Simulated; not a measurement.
# Ba2FeMoO6: which magnetic order is lowest, part 2 of 3

A self-consistent run ends on one state, which hangs on the start. Several orders of Ba2FeMoO6 are therefore started and their energies compared.

Plane-wave spin-polarised DFT; first run at PBE with U = 4.5 eV on Fe d and U = 2 eV on Mo d; each input names its own settings.

So far, largest site moment (μB): step 2 (start 1: ferro ++) 3.44.

## Step 3: Start 2: antiferro q=(0,0,1/2) +−+−

Level of this step: PBE with U = 4.5 eV on Fe d and U = 2 eV on Mo d; plane-wave spin-polarised DFT, collinear, default PAW files, self-consistent single point.

Wavevectors q are in fractions of the reciprocal vectors of the first cell as typed.

Now an order with opposed moments, at the same cutoff and smearing.

To compare like with like, the orbital state of the lowest run so far is carried over.

The cell is doubled to 20 atoms to hold this order.

input.yaml

```yaml
crystal:
  lattice:
    - [0.0, 4.0345, 4.0345]
    - [4.0345, 0.0, 4.0345]
    - [8.069, 8.069, 0.0]
  atoms:
    - { symbol: Ba, position: [0.25, 0.25, 0.125] }
    - { symbol: Ba, position: [0.25, 0.25, 0.625] }
    - { symbol: Ba, position: [0.75, 0.75, 0.375] }
    - { symbol: Ba, position: [0.75, 0.75, 0.875] }
    - { symbol: Fe, position: [0.5, 0.5, 0.25], spin: 4.0 }
    - { symbol: Fe, position: [0.5, 0.5, 0.75], spin: -4.0 }
    - { symbol: Mo, position: [0.0, 0.0, 0.0], spin: 2.0 }
    - { symbol: Mo, position: [0.0, 0.0, 0.5], spin: -2.0 }
    - { symbol: O, position: [0.7568, 0.2432, 0.1216] }
    - { symbol: O, position: [0.7568, 0.2432, 0.6216] }
    - { symbol: O, position: [0.2432, 0.7568, 0.1216] }
    - { symbol: O, position: [0.2432, 0.7568, 0.6216] }
    - { symbol: O, position: [0.2432, 0.7568, 0.3784] }
    - { symbol: O, position: [0.2432, 0.7568, 0.8784] }
    - { symbol: O, position: [0.7568, 0.2432, 0.3784] }
    - { symbol: O, position: [0.7568, 0.2432, 0.8784] }
    - { symbol: O, position: [0.2432, 0.2432, 0.3784] }
    - { symbol: O, position: [0.2432, 0.2432, 0.8784] }
    - { symbol: O, position: [0.7568, 0.7568, 0.1216] }
    - { symbol: O, position: [0.7568, 0.7568, 0.6216] }
magnetization:
  spin_polarized: true
kpoints:
  mp_grid: { grid: [8, 8, 4] }
hamiltonian:
  xc: pbe
  hubbard:
    occupation_matrices:
      a2_more:
        matrix:
          - [0.9882, -0.0005, 0.0, -0.0004, 0.0]
          - [-0.0005, 0.9939, 0.0, -0.0008, 0.0]
          - [0.0, 0.0, 0.9909, 0.0, -0.0033]
          - [-0.0004, -0.0008, 0.0, 0.9878, 0.0]
          - [0.0, 0.0, -0.0033, 0.0, 0.9909]
      a2_less:
        matrix:
          - [0.1218, -0.0038, 0.0, -0.0048, 0.0]
          - [-0.0038, 0.0449, 0.0, -0.0067, 0.0]
          - [0.0, 0.0, 0.4844, 0.0, 0.4368]
          - [-0.0048, -0.0067, 0.0, 0.1162, 0.0]
          - [0.0, 0.0, 0.4368, 0.0, 0.4844]
      a3_more:
        matrix:
          - [0.4263, 0.0002, 0.0, 0.0006, 0.0]
          - [0.0002, 0.3998, 0.0, 0.0003, 0.0]
          - [0.0, 0.0, 0.4017, 0.0, 0.0001]
          - [0.0006, 0.0003, 0.0, 0.427, 0.0]
          - [0.0, 0.0, 0.0001, 0.0, 0.4017]
      a3_less:
        matrix:
          - [0.4015, -0.0001, 0.0, 0.0002, 0.0]
          - [-0.0001, 0.3896, 0.0, -0.0002, 0.0]
          - [0.0, 0.0, 0.4315, 0.0, 0.0182]
          - [0.0002, -0.0002, 0.0, 0.4018, 0.0]
          - [0.0, 0.0, 0.0182, 0.0, 0.4315]
    sites:
      - { site: 4, l: d, u_eff: 4.5, starting_ns: [{ spin: up, occupation_matrix: a2_more }, { spin: down, occupation_matrix: a2_less }] }
      - { site: 5, l: d, u_eff: 4.5, starting_ns: [{ spin: up, occupation_matrix: a2_less }, { spin: down, occupation_matrix: a2_more }] }
      - { site: 6, l: d, u_eff: 2.0, starting_ns: [{ spin: up, occupation_matrix: a3_more }, { spin: down, occupation_matrix: a3_less }] }
      - { site: 7, l: d, u_eff: 2.0, starting_ns: [{ spin: up, occupation_matrix: a3_less }, { spin: down, occupation_matrix: a3_more }] }
scf:
  occupations: { method: fermi_dirac, width: 0.05 }
  lower_state_search: "off"
checkpoint:
  write: ground.run
  compress: false
  write_wavefunctions: false
  write_every: 100000
```

The run is started by

```bash
$ dft run input.yaml --threads 8 --pin off --max-ram 15360MiB --backend cpu --events-out ev --progress --plain --runs-dir out
```

Numbers of over 12 decimals in the logs are rounded to 6 here.

What it wrote:

```text
Warning: crystal.symmetry: narrowed to the stabiliser of the occupation matrices — unitary ops 6 → 1, anti-unitary 6 → 1; lowered by the specified shells (site 4, l: d), (site 5, l: d), (site 6, l: d), (site 7, l: d); largest admitted image defect 4.4e-16, smallest excluded 1.0e-4 — at a rounding scale rather than a splitting's, so precision (not physics) most likely lowered the group: (i) a fixed point transcribed at too few decimals — re-emit the block at full precision (to 7 decimals or more, rounded to nearest) from a symmetrised source (a converged report's `n_mat` / `n_mat_spinor`) (of a frozen-density pass: [rest of the remark cut]
[...]
Crystal: 20 atoms, lattice volume = 262.681 Å³
Basis set: ecut = 420 eV, 5173 PW (Γ)
Bands: 112, of which v1, the nominal top of the filled ones, is band 86 counted from 1 (85 counted from 0)
Symmetry: 1 space group operations
k-points: 132 of 256 (time reversal used)
[...]
Starting moments: Σ|m| = 12 μB on 4 of 20 sites
[...]
SCF iter   1: F=—  HF=-49505.402445 eV  |F-HF|=—  |Δ(HF+E_count)|=         —  Δρ=7.64e-2 (↑7.64e-2 ↓7.64e-2)  dr2=8.31e1  dr2_m=4.26e0  M=0.000 μB ∫|m|=7.957 μB  β_m=0.30  ethr=3.10e-3  ⟨swp⟩=6.4  Hψ=60418  notcnv=0  defer=1337
[...]
SCF iter  21: F=-49488.292720 eV  HF=-49488.292720 eV  |F-HF|=8.48e-9  |Δ(HF+E_count)|=   9.43e-6  Δρ=3.86e-6 (↑3.86e-6 ↓3.86e-6)  dr2=7.05e-8  dr2_m=1.09e-8  M=0.000 μB ∫|m|=7.982 μB  ethr=3.85e-11  ⟨swp⟩=5.5  Hψ=57526  notcnv=0
SCF 1 converged in 21 iterations: F = -49488.292720 eV  dr2 = 7.05e-8
[...]
SCF converged after 21 iterations
Magnetization: 0.0000 μB (86.0000 up, 86.0000 down)
Absolute magnetization: 7.9890 μB (∫|ρ↑−ρ↓|, with the PAW one-centre terms)
[...]
Per-site moments (μB) at R_I (Å): [(-0.000539379, 1.177007), (0.000539379, 1.177007), (-0.00053933, 1.177007), (0.00053933, 1.177007), (3.434960, 0.854749), (-3.434960, 0.854749), (1.9598731235108164e-5, 0.809482), (-1.95987312351052e-5, 0.809482), (0.025857, 0.809482), (-0.025857, 0.809482), (0.027195, 0.809482), (-0.027195, 0.809482), (0.025869, 0.809482), (-0.025869, 0.809482), (0.027200, 0.809482), (-0.027200, 0.809482), (0.025869, 0.809482), (-0.025869, 0.809482), (0.025857, 0.809482), (-0.025857, 0.809482)]
Free energy (F): -49488.292720 eV
[...]
Internal energy: -49488.292682 eV  (E = F + TS)
E sigma→0 (E₀):  -49488.292701 eV
Entropy (-TS):   -0.000038 eV (-0.002 meV/atom)
Fermi energy:    12.269440 eV
[...]
--- Specified on-site occupations, and those of the state reported ---
  electrons in the specified blocks: 20.6316 specified, 20.6395 found
  site 6 (l=d) ↑: largest change of an orbital's occupation 0.0240; electrons 2.0565 specified, 2.0568 found; spectral distance 0.0181
  site 7 (l=d) ↓: largest change of an orbital's occupation 0.0240; electrons 2.0565 specified, 2.0568 found; spectral distance 0.0181
[...]
Occupation matrices written to <dir>
```

Elapsed: 2.3 min, on 8 threads of Arm Neoverse V2, shared host; peak memory 5.5 GiB.

Site moment by atom:

```tsv
atom	site moment (μB)
Ba1	0.00
Ba2	0.00
Ba3	0.00
Ba4	0.00
Fe5	3.43
Fe6	-3.43
Mo7	0.00
Mo8	0.00
O9	0.03
O10	-0.03
O11	0.03
O12	-0.03
O13	0.03
O14	-0.03
O15	0.03
O16	-0.03
O17	0.03
O18	-0.03
O19	0.03
O20	-0.03
```

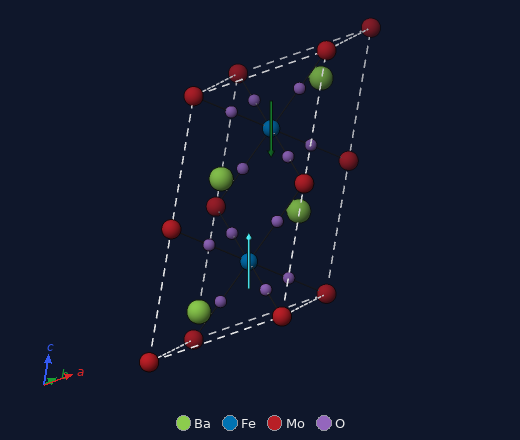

Site moment as arrows, the longest 3.43 μB. Up and down stand for the sign. Arrows give size and sign along the axis of quantisation, drawn up and down the page. The two directions have two colours. Bonds to atoms that aren't drawn are left out. Some periodic images of atoms are drawn too.

The run ends antiferromagnetic, with moments up to 3.43 μB; some typed moments fell under 0.15 μB, 1.45 meV an atom below the first run in free energy.

## Step 4: Start 3: antiferro q=(0,1/2,1/2) +−+−

The density is converged from the given moments; the state reached depends on that start.

The shells start from the occupation matrices of the lowest run so far, in the hope that the orders share one orbital state.

The cell is doubled to 20 atoms to hold this order.

This run holds the same structure in another cell (b 5.706 → 11.411 Å, c 11.411 → 9.882 Å, α 60.0 → 30.0°, β 60.0 → 54.7°).

input.yaml

```yaml
crystal:
  lattice:
    - [0.0, 4.0345, 4.0345]
    - [8.069, 0.0, 8.069]
    - [8.069, 4.0345, 4.0345]
  atoms:
    - { symbol: Ba, position: [0.25, 0.0, 0.25] }
    - { symbol: Ba, position: [0.25, 0.5, 0.25] }
    - { symbol: Ba, position: [0.75, 0.0, 0.75] }
    - { symbol: Ba, position: [0.75, 0.5, 0.75] }
    - { symbol: Fe, position: [0.5, 0.0, 0.5], spin: 4.0 }
    - { symbol: Fe, position: [0.5, 0.5, 0.5], spin: -4.0 }
    - { symbol: Mo, position: [0.0, 0.0, 0.0], spin: 2.0 }
    - { symbol: Mo, position: [0.0, 0.5, 0.0], spin: -2.0 }
    - { symbol: O, position: [0.7568, 0.0, 0.2432] }
    - { symbol: O, position: [0.7568, 0.5, 0.2432] }
    - { symbol: O, position: [0.2432, 0.2568, 0.2432] }
    - { symbol: O, position: [0.2432, 0.7568, 0.2432] }
    - { symbol: O, position: [0.2432, 0.0, 0.7568] }
    - { symbol: O, position: [0.2432, 0.5, 0.7568] }
    - { symbol: O, position: [0.7568, 0.7432, 0.7568] }
    - { symbol: O, position: [0.7568, 0.2432, 0.7568] }
    - { symbol: O, position: [0.2432, 0.7432, 0.7568] }
    - { symbol: O, position: [0.2432, 0.2432, 0.7568] }
    - { symbol: O, position: [0.7568, 0.2568, 0.2432] }
    - { symbol: O, position: [0.7568, 0.7568, 0.2432] }
magnetization:
  spin_polarized: true
kpoints:
  mp_grid: { grid: [8, 4, 8] }
hamiltonian:
  xc: pbe
  hubbard:
    occupation_matrices:
      a2_more:
        matrix:
          - [0.9875, -0.0005, 0.0, -0.0004, 0.0]
          - [-0.0005, 0.9935, 0.0, -0.0008, 0.0]
          - [0.0, 0.0, 0.9909, 0.0, -0.0032]
          - [-0.0004, -0.0008, 0.0, 0.9871, 0.0]
          - [0.0, 0.0, -0.0032, 0.0, 0.9909]
      a2_less:
        matrix:
          - [0.1243, -0.0041, -0.0001, -0.005, -0.0005]
          - [-0.0041, 0.0456, -0.0086, -0.007, -0.0086]
          - [-0.0001, -0.0086, 0.484, -0.0006, 0.437]
          - [-0.005, -0.007, -0.0006, 0.1185, -0.0004]
          - [-0.0005, -0.0086, 0.437, -0.0004, 0.484]
      a3_more:
        matrix:
          - [0.4145, 0.0, 0.0, 0.0004, 0.0]
          - [0.0, 0.3947, -0.0002, 0.0, -0.0002]
          - [0.0, -0.0002, 0.4163, 0.0, 0.0095]
          - [0.0004, 0.0, 0.0, 0.4149, 0.0]
          - [0.0, -0.0002, 0.0095, 0.0, 0.4163]
      a3_less:
        matrix:
          - [0.4145, 0.0, 0.0, 0.0004, 0.0]
          - [0.0, 0.3946, -0.0002, 0.0, -0.0002]
          - [0.0, -0.0002, 0.4163, 0.0, 0.0095]
          - [0.0004, 0.0, 0.0, 0.4149, 0.0]
          - [0.0, -0.0002, 0.0095, 0.0, 0.4163]
    sites:
      - { site: 4, l: d, u_eff: 4.5, starting_ns: [{ spin: up, occupation_matrix: a2_more }, { spin: down, occupation_matrix: a2_less }] }
      - { site: 5, l: d, u_eff: 4.5, starting_ns: [{ spin: up, occupation_matrix: a2_less }, { spin: down, occupation_matrix: a2_more }] }
      - { site: 6, l: d, u_eff: 2.0, starting_ns: [{ spin: up, occupation_matrix: a3_more }, { spin: down, occupation_matrix: a3_less }] }
      - { site: 7, l: d, u_eff: 2.0, starting_ns: [{ spin: up, occupation_matrix: a3_less }, { spin: down, occupation_matrix: a3_more }] }
scf:
  occupations: { method: fermi_dirac, width: 0.05 }
  lower_state_search: "off"
checkpoint:
  write: ground.run
  compress: false
  write_wavefunctions: false
  write_every: 100000
```

What it wrote:

```text
[...]
Free energy (F): -49488.275015 eV
[...]
Internal energy: -49488.274991 eV  (E = F + TS)
E sigma→0 (E₀):  -49488.275003 eV
Entropy (-TS):   -0.000023 eV (-0.001 meV/atom)
Fermi energy:    12.249534 eV
[...]
--- Specified on-site occupations, and those of the state reported ---
  electrons in the specified blocks: 20.6392 specified, 20.6347 found
[...]
Occupation matrices written to <dir>
[key lines of the parts left out:]
SCF converged after 24 iterations
Magnetization: 0.0000 μB (86.0000 up, 86.0000 down)
```

Elapsed: 80 s, on 8 threads; peak memory 5.7 GiB; 11 min of CPU time.

Site moment by atom:

```tsv
atom	site moment (μB)
Ba1	0.00
Ba2	0.00
Ba3	0.00
Ba4	0.00
Fe5	3.44
Fe6	-3.44
Mo7	0.00
Mo8	0.00
O9	0.03
O10	-0.03
O11	0.03
O12	-0.03
O13	0.03
O14	-0.03
O15	0.03
O16	-0.03
O17	0.03
O18	-0.03
O19	0.03
O20	-0.03
```

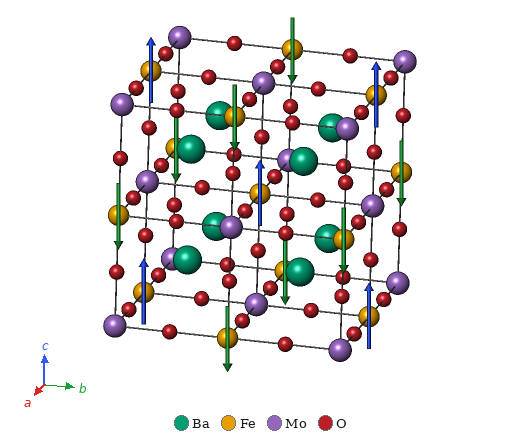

Site moment as arrows, the longest 3.44 μB. Up and down stand for the sign. Arrows give size and sign along the axis of quantisation, drawn up and down the page. The two directions have two colours. Some periodic images of atoms are drawn too.

The run ends antiferromagnetic, with moments up to 3.44 μB; some typed moments fell under 0.15 μB, 0.566 meV an atom below the first run in free energy.

## Step 5: Run 4 (antiferro q=(0,1/2,1/2) +−−+)

The density is converged from the given moments; the state reached depends on that start.

The shells start from the occupation matrices of the lowest run so far, in the hope that the orders share one orbital state.

The cell is doubled to 20 atoms to hold this order.

input.yaml: that of step 4 with these lines changed.

```diff
@@ -12,4 +12,4 @@
     - { symbol: Fe, position: [0.5, 0.5, 0.5], spin: -4.0 }
-    - { symbol: Mo, position: [0.0, 0.0, 0.0], spin: 2.0 }
-    - { symbol: Mo, position: [0.0, 0.5, 0.0], spin: -2.0 }
+    - { symbol: Mo, position: [0.0, 0.0, 0.0], spin: -2.0 }
+    - { symbol: Mo, position: [0.0, 0.5, 0.0], spin: 2.0 }
     - { symbol: O, position: [0.7568, 0.0, 0.2432] }
@@ -65,4 +65,4 @@
       - { site: 5, l: d, u_eff: 4.5, starting_ns: [{ spin: up, occupation_matrix: a2_less }, { spin: down, occupation_matrix: a2_more }] }
-      - { site: 6, l: d, u_eff: 2.0, starting_ns: [{ spin: up, occupation_matrix: a3_more }, { spin: down, occupation_matrix: a3_less }] }
-      - { site: 7, l: d, u_eff: 2.0, starting_ns: [{ spin: up, occupation_matrix: a3_less }, { spin: down, occupation_matrix: a3_more }] }
+      - { site: 6, l: d, u_eff: 2.0, starting_ns: [{ spin: up, occupation_matrix: a3_less }, { spin: down, occupation_matrix: a3_more }] }
+      - { site: 7, l: d, u_eff: 2.0, starting_ns: [{ spin: up, occupation_matrix: a3_more }, { spin: down, occupation_matrix: a3_less }] }
 scf:
```

What it wrote:

```text
[...]
Crystal: 20 atoms, lattice volume = 262.681 Å³
Basis set: ecut = 420 eV, 5175 PW (Γ), FFT grids on a1, a2−a3, −a1+a3
Bands: 112, of which v1, the nominal top of the filled ones, is band 86 counted from 1 (85 counted from 0)
Symmetry: 2 space group operations
k-points: 132 of 256
[...]
Starting moments: Σ|m| = 12 μB on 4 of 20 sites
[...]
Free energy (F): -49488.275015 eV
[...]
Internal energy: -49488.274992 eV  (E = F + TS)
E sigma→0 (E₀):  -49488.275004 eV
Entropy (-TS):   -0.000023 eV (-0.001 meV/atom)
Fermi energy:    12.249584 eV
[...]
--- Specified on-site occupations, and those of the state reported ---
  electrons in the specified blocks: 20.6392 specified, 20.6345 found
[...]
Occupation matrices written to <dir>
[key lines of the parts left out:]
SCF converged after 26 iterations
Magnetization: 0.0000 μB (86.0000 up, 86.0000 down)
```

Wall time 84 s (8 threads); peak memory 5.7 GiB; 11 min of CPU time.

The run ends antiferromagnetic, with moments up to 3.44 μB; some typed moments fell under 0.15 μB, 0.566 meV an atom below the first run in free energy.

[end of part 2 of 3]

[Logs and program files are shortened in this print: banners, set-up blocks, solver, clock and traceback lines can be left out without a mark of their own.]

[Logs are printed without paths, hosts, clocks, repeated set-up lines and the standing remarks that a program may print on its own settings, such as how far it seeks lower states.]

[Hosts, paths, dates, database ids (printed as entryN), source tags and the programs' standing remarks are cut or masked in the printed files.]

[Where a cell is said to come from a database of computed structures, the database is the Materials Project.]
